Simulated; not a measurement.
**H₂ (singlet): one geometry, many settings**

What do other methods and options give for H₂ (singlet) at this geometry, and how long do they take?

Program: an electronic-structure code, Gaussian basis. Level of theory: the settings change from run to run. These are calculated values, not measurements.

40 further runs of the same task are left out: 40 set aside as unsound or not needed.

## 1. The geometry

The geometry is an MP2(full)/6-31G* stationary point (not a proven minimum).

2 atoms, charge 0, spin multiplicity 1.

Atoms are counted from 1 here; the program's logs count them from 0.

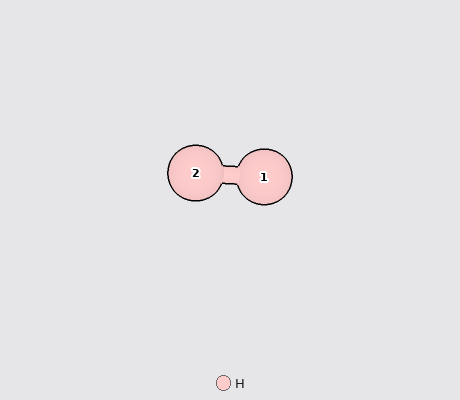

The structure; hydrogen pink; atoms are numbered from 1 in the order of the file.

## 2. MRCISD+Q(2,2)/6-31G

Input file in.yaml:

```yaml
crystal:
  periodic: [false, false, false]
  atoms:
    - {symbol: H, position_ang: [0.000000, 0.000000, 0.000000]}
    - {symbol: H, position_ang: [0.000000, 0.000000, 0.737166]}
basis:
  gaussian: {orbitals: 6-31G}
correlation: {method: fic_mrcisd_q, electrons: outside_noble_gas, active_space: {window: {electrons: 2, orbitals: 2}}}
accuracy: high
```

On the command line:

```bash
$ dft run in.yaml --threads 1 --pin off --events-out ev --progress --plain --max-ram 2502MiB
```

Output:

```text
Functional definition: HF
  name "HF"
  cite "Fock, Z. Phys. 61, 126 (1930) doi:10.1007/BF01340294"
  parent pbe
  exchange = exact_x
  correlation = 0
74 factors; integrals over basis functions are off by at most 6.0e-9 eV
mean field evaluation 1: about -30.6140 eV, gradient 3.6e0 eV
mean field evaluation 2: about -30.6118 eV, gradient 3.6e0 eV
mean field evaluation 4: about -30.6616 eV, gradient 7.4e-4 eV
mean field evaluation 8: about -30.6615 eV, gradient 3.8e-9 eV
mean field -30.66152453 eV, -1.1267902434 hartree, gradient 2.2e-9 eV, S^2 0.000000; 0 other end points of the search recorded, 0 dependent functions left out
reference -30.66152453 eV, -1.1267902434 hartree; 1, 1 occupied and 3, 3 virtual orbitals, 74 factors
state -31.18921173 eV, -1.1461823903 hartree
contracted CI cycle   1: correlation 0.00000000 eV, 0.0000000000 hartree, residual 2.87e0 eV
contracted CI cycle   2: correlation -0.14647267 eV, -0.0053827715 hartree, residual 3.59e-1 eV
contracted CI cycle   3: correlation -0.14845289 eV, -0.0054555431 hartree, residual 3.79e-2 eV
contracted CI cycle   4: correlation -0.14849568 eV, -0.0054571156 hartree, residual 1.55e-3 eV
contracted CI cycle   5: correlation -0.14849573 eV, -0.0054571173 hartree, residual 7.92e-9 eV
contracted CI cycle   6: correlation -0.14849573 eV, -0.0054571173 hartree, residual 6.78e-10 eV
contracted CI cycle   7: correlation -0.14849573 eV, -0.0054571173 hartree, residual 1.99e-11 eV
state -31.18921173 eV, -1.1461823903 hartree; corrected -31.33811344 eV, -1.1516544271 hartree
Total energy: -31.33811344 eV, -1.1516544271 hartree
```

It took 0.09 s on 1 thread of AMD EPYC 9R45, shared host.

From the report: 2 determinants; active occupations 1.98, 0.02.

## 3. MRCISD+Q(2,3)/aug-cc-pVDZ

Input file in.yaml:

```yaml
crystal:
  periodic: [false, false, false]
  atoms:
    - {symbol: H, position_ang: [0.000000, 0.000000, 0.000000]}
    - {symbol: H, position_ang: [0.000000, 0.000000, 0.737166]}
basis:
  gaussian: {orbitals: aug-cc-pVDZ}
correlation: {method: fic_mrcisd_q, electrons: outside_noble_gas, active_space: {window: {electrons: 2, orbitals: 3}}}
```

The command is unchanged.

Output:

```text
Functional definition: HF
  name "HF"
  cite "Fock, Z. Phys. 61, 126 (1930) doi:10.1007/BF01340294"
  parent pbe
  exchange = exact_x
  correlation = 0
166 factors; integrals over basis functions are off by at most 9.1e-4 eV
mean field evaluation 1: about -30.6206 eV, gradient 3.8e0 eV
mean field evaluation 2: about -30.6196 eV, gradient 3.8e0 eV
mean field evaluation 4: about -30.7145 eV, gradient 5.7e-2 eV
mean field evaluation 8: about -30.7145 eV, gradient 3.6e-6 eV
mean field -30.71454892 eV, -1.1287388539 hartree, gradient 3.6e-6 eV, S^2 0.000000; 0 other end points of the search recorded, 0 dependent functions left out
reference -30.71454892 eV, -1.1287388539 hartree; 1, 1 occupied and 17, 17 virtual orbitals, 166 factors
state -31.36937765 eV, -1.1528033658 hartree
contracted CI cycle   1: correlation 0.00000000 eV, 0.0000000000 hartree, residual 5.05e0 eV
contracted CI cycle   2: correlation -0.30861326 eV, -0.0113413279 hartree, residual 7.88e-1 eV
contracted CI cycle   3: correlation -0.31612811 eV, -0.0116174936 hartree, residual 1.51e-1 eV
contracted CI cycle   4: correlation -0.31642874 eV, -0.0116285417 hartree, residual 2.40e-2 eV
contracted CI cycle   5: correlation -0.31643578 eV, -0.0116288006 hartree, residual 2.92e-3 eV
contracted CI cycle   6: correlation -0.31643590 eV, -0.0116288048 hartree, residual 4.53e-4 eV
state -31.36937765 eV, -1.1528033658 hartree; corrected -31.68731118 eV, -1.1644872073 hartree
Total energy: -31.68731118 eV, -1.1644872073 hartree
```

It took 0.12 s on 1 thread of AMD EPYC 9R45, shared host.

From the report: 5 determinants; active occupations 1.97, 0.02, 0.01.

## 4. CCSDTQ/6-31G*

Input file in.yaml:

```yaml
crystal:
  periodic: [false, false, false]
  atoms:
    - {symbol: H, position_ang: [0.000000, 0.000000, 0.000000]}
    - {symbol: H, position_ang: [0.000000, 0.000000, 0.737166]}
basis:
  gaussian: {orbitals: "6-31G*"}
magnetization: {spin_polarized: false}
hamiltonian: {xc: {name: r2SCAN}}
correlation: {method: ccsdtq, electrons: outside_noble_gas}
```

Same command.

Output:

```text
Functional definition: r2SCAN
  name "r2SCAN"
  cite "Furness, Kaplan, Ning, Perdew & Sun, J. Phys. Chem. Lett. 11, 8208 (2020) doi:10.1021/acs.jpclett.0c02405"
  cite "Furness, Kaplan, Ning, Perdew & Sun, J. Phys. Chem. Lett. 11, 9248 (2020) doi:10.1021/acs.jpclett.0c03077"
  parent r2scan
  parameter k0 = 0.174
  parameter k1 = 0.065
  parameter a1 = 4.9479
  exchange = r2scan_x(k0 = k0, k1 = k1, a1 = a1)
  correlation = r2scan_c
74 factors; integrals over basis functions are off by at most 1.4e-8 eV
mean field evaluation 1: about -31.6783 eV, gradient 4.4e0 eV
mean field evaluation 2: about -31.6718 eV, gradient 4.4e0 eV
mean field evaluation 4: about -31.7500 eV, gradient 2.5e-3 eV
mean field evaluation 8: about -31.7500 eV, gradient 4.5e-6 eV
mean field -31.74998693 eV, -1.1667904987 hartree, gradient 4.5e-6 eV, S^2 0.000000; 0 other end points of the search recorded, 0 dependent functions left out
reference -30.65754015 eV, -1.1266438203 hartree; 1, 1 occupied and 3, 3 virtual orbitals, 74 factors
second order -0.47546130 eV of doubles, -0.00338948 eV of singles
cycle   1  -0.61553103 eV  change   -1.4e-1 eV  update   2.6e-2
cycle   2  -0.68002749 eV  change   -6.4e-2 eV  update   9.4e-3
cycle   3  -0.68018969 eV  change   -1.6e-4 eV  update   8.6e-4
cycle   4  -0.68031228 eV  change   -1.2e-4 eV  update   7.2e-5
cycle   5  -0.68027783 eV  change    3.4e-5 eV  update   5.4e-6
cycle   6  -0.68028428 eV  change   -6.5e-6 eV  update   9.6e-7
cycle   7  -0.68028382 eV  change    4.6e-7 eV  update   1.8e-7
cycle   8  -0.68028344 eV  change    3.7e-7 eV  update   1.0e-7
cycle   9  -0.68028321 eV  change    2.4e-7 eV  update   3.6e-8
Total energy: -31.33782336 eV, -1.1516437669 hartree
```

It took 0.21 s on 1 thread of AMD EPYC 9R45, shared host.

From the report: correlation -0.6803 eV; T1 0.002; largest double amplitude 0.08. The orbitals are Kohn-Sham ones, so correlation energy and T1 don't compare with those on Hartree-Fock orbitals.

## 5. CCSDT(Q)/B on UHF/def2-SVP

Input file in.yaml:

```yaml
crystal:
  periodic: [false, false, false]
  atoms:
    - {symbol: H, position_ang: [0.000000, 0.000000, 0.000000]}
    - {symbol: H, position_ang: [0.000000, 0.000000, 0.737166]}
basis:
  gaussian: {orbitals: def2-SVP}
magnetization: {spin_polarized: true, initial_magnetization: 0}
correlation: {method: ccsdt_q_b, electrons: all}
output: {forces: true}
```

Same command.

Output:

```text
Functional definition: HF
  name "HF"
  cite "Fock, Z. Phys. 61, 126 (1930) doi:10.1007/BF01340294"
  parent pbe
  exchange = exact_x
  correlation = 0
130 factors; integrals over basis functions are off by at most 1.1e-7 eV
mean field evaluation 1: about -30.6457 eV, gradient 2.7e0 eV
mean field evaluation 2: about -30.6451 eV, gradient 2.6e0 eV
mean field evaluation 4: about -30.7178 eV, gradient 2.1e-2 eV
mean field evaluation 8: about -30.7178 eV, gradient 2.9e-7 eV
mean field evaluation 16: about -30.7178 eV, gradient 2.9e-7 eV
mean field -30.71781225 eV, -1.1288587790 hartree, gradient 2.9e-7 eV, S^2 0.000000; 1 other end points of the search recorded, 0 dependent functions left out
reference -30.71781225 eV, -1.1288587790 hartree; 1, 1 occupied and 9, 9 virtual orbitals, 130 factors
second order -0.71415290 eV of doubles, -0.00000000 eV of singles
cycle   1  -0.87165712 eV  change   -1.6e-1 eV  update   2.6e-2
cycle   2  -0.93440205 eV  change   -6.3e-2 eV  update   8.8e-3
cycle   3  -0.93528620 eV  change   -8.8e-4 eV  update   1.1e-3
cycle   4  -0.93536764 eV  change   -8.1e-5 eV  update   1.1e-4
cycle   5  -0.93533434 eV  change    3.3e-5 eV  update   1.1e-5
cycle   6  -0.93534012 eV  change   -5.8e-6 eV  update   1.7e-6
cycle   7  -0.93533902 eV  change    1.1e-6 eV  update   1.9e-7
cycle   8  -0.93533930 eV  change   -2.8e-7 eV  update   3.6e-8
cycle   9  -0.93533932 eV  change   -1.5e-8 eV  update   6.9e-9
perturbative correction 0.00000000 eV, 0.0000000000 hartree
the calculation of the forces begins
Total energy: -31.65315157 eV, -1.1632318648 hartree
Atom 0 at     0.000000     0.000000     0.000000 Å, force    -0.000000    -0.000000    -0.841915 eV/Å
Atom 1 at     0.000000     0.000000     0.737166 Å, force    -0.000000    -0.000000     0.841915 eV/Å
Dipole moment:     0.000000    -0.000000     0.000000 e Å
```

Run time: 0.6 s. Hardware: 1 thread of AMD EPYC 9R45, shared host.

From the report: ⟨S²⟩ of the determinant 0.000 (pure singlet: 0.00); correlation -0.9353 eV; T1 0.005; largest double amplitude 0.05.

## 6. The runs in one table

```tsv
level	correlated	functions	energy (eV)	time
MRCISD+Q(2,2)/6-31G	outside noble gas	4	-31.3381	0.09 s
MRCISD+Q(2,3)/aug-cc-pVDZ	outside noble gas	18	-31.6873	0.12 s
CCSDTQ/6-31G* (on r2SCAN orbitals)	outside noble gas	4	-31.3378	0.21 s
CCSDT(Q)/B on UHF/def2-SVP	all	10	-31.6532	0.6 s
```

## 7. Results

| quantity | value |
| --- | --- |
| runs | 4 |
| quickest | MRCISD+Q(2,2)/6-31G, 0.09 s |
| slowest | CCSDT(Q)/B on UHF/def2-SVP, 0.6 s |

Total energies in different bases, with other cores or another treatment of relativity can't be set against each other. CCSDT(Q)/B on UHF/def2-SVP took 7 times as long as MRCISD+Q(2,2)/6-31G; the jobs differ in more than the method.
